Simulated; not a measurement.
# Vibrational spectrum of crystalline cubic BN

BN, cubic, space group F4̄3m (No. 216), a = 3.580 Å. The phonons were computed with LDA from force constants that density-functional perturbation theory gave on 4 × 4 × 4 wavevectors (a plane-wave cutoff of 420 eV and 12 × 12 × 12 k-points), at the computed lattice constants. The density of states is smoothed a little.

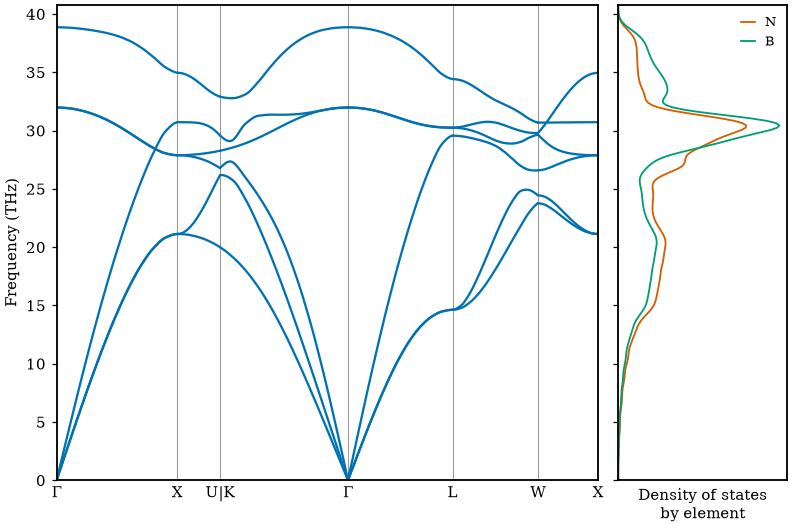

The primitive cell holds two atoms, which makes six branches: three acoustic ones and three optical ones. On the lines shown the spectrum ends at 38.87 THz, at Γ. Half of the modes lie below 28.21 THz, and the density of states is highest near 30.43 THz. At 300 K the thermal energy kT corresponds to 6.25 THz; the harmonic heat capacity then reaches 32 % of the classical 3R per mole of atoms. Close to Γ the long-range electric field of the longitudinal optical vibrations matters: towards X the highest mode starts at 38.87 THz, while without that field no zone-centre mode would lie above 31.98 THz.

| point | frequencies (THz) |
| --- | --- |
| Γ | 0.00 (3×), 31.98 (2×), 38.87 |
| X | 21.13 (2×), 27.88 (2×), 30.72, 34.96 |
| U, K | 19.99, 26.18, 26.78, 28.27, 29.58, 32.91 |
| L | 14.62 (2×), 29.57, 30.25 (2×), 34.42 |
| W | 23.76, 24.45, 26.59, 29.66, 29.79, 30.68 |

Cost of the run (DFPT phonons, LDA, BN, 2 atoms, k-mesh 12×12×12, cutoff 420 eV, q-mesh 4×4×4): 28 s of wall time on 8 threads of Arm Neoverse N1, shared host.
